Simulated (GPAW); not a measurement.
GaP

```yaml
crystal:
  lattice:
    - [3.84172, 0.00000, 0.00000]
    - [-1.92086, 3.32703, 0.00000]
    - [0.00000, 0.00000, 6.33293]
  atoms:
    - { symbol: Ga, position: [0.33333, 0.66667, 0.00005] }
    - { symbol: Ga, position: [0.66667, 0.33333, 0.50005] }
    - { symbol: P, position: [0.33333, 0.66667, 0.37395] }
    - { symbol: P, position: [0.66667, 0.33333, 0.87395] }
```

Space group P6₃mc; a structure from a database of computed crystals, not necessarily the ambient phase; computed pressure about 7 GPa in this cell.

These are results of Kohn-Sham DFT of a periodic cell, RPBE, GPAW PAW data sets (gpaw-data 1.2.1) in GPAW, not measurements.

In a PAW calculation such maps are meaningful between the atoms, not at the nuclei.

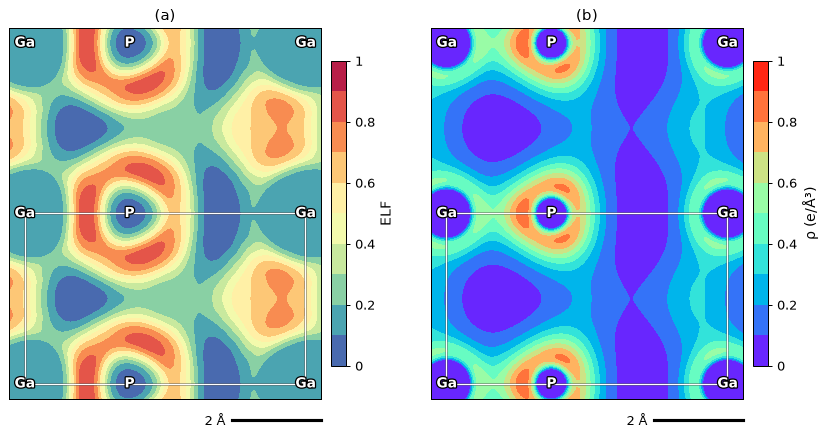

Figure 1. (a) electron localisation function; (b) valence pseudo-density on the (11̄0) plane of the conventional cell.

Question: Interpret the plot.

Answer:
- The plane passes through Ga and P nuclei.
- Ga–P (2.37 Å): ρ is about 0.53 e/Å³ halfway; the ELF peaks at about 0.90 between the atoms: a shared electron pair.
- Between the atoms the lowest density in this plane is 0.03 e/Å³.

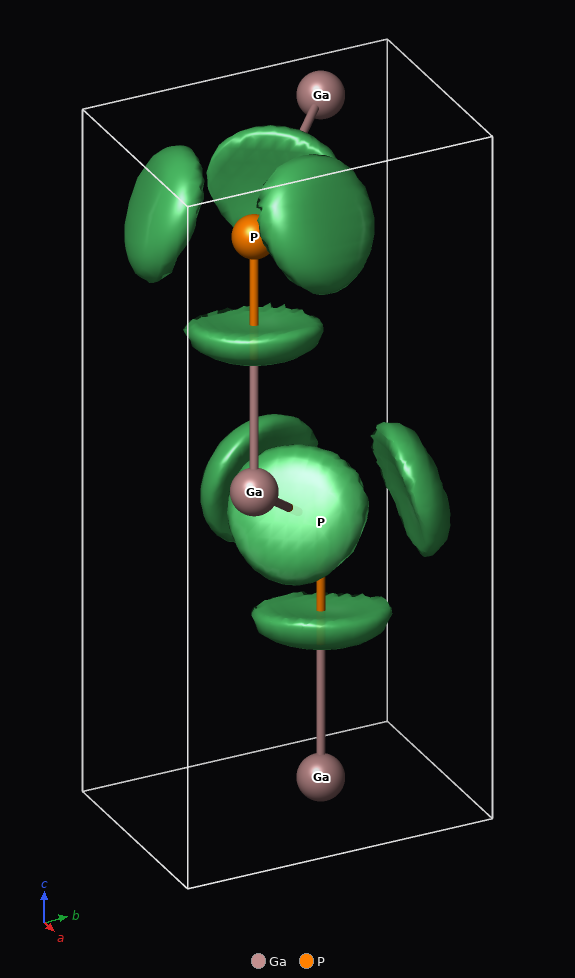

Figure 2. Isosurface of the electron localisation function at 0.8 (green), seen slightly off an axis. Core shells and regions of very low density are left out. Sticks mark near contacts.

Question: Identify the bonds, lone pairs and shells in this picture.

Answer: At this value the surface marks out eight regions between bonded Ga–P atoms (shared pairs), counted in one cell of 4 atoms. Regions shared between cells count once. Profiles from the grid: Ga–P (2.36 Å): the ELF peaks at about 0.90 between the atoms; localised, covalent bonding.

Question: Does the calculation give a band gap?

Answer: It is gapped, with a Kohn–Sham gap of 1.5 eV on the k-point mesh, an upper bound to the gap of this method.

Run time: the GPAW run behind this (4 atoms in its input) took 14 s of wall time on one thread of Arm Neoverse V1. The host was shared with other jobs.
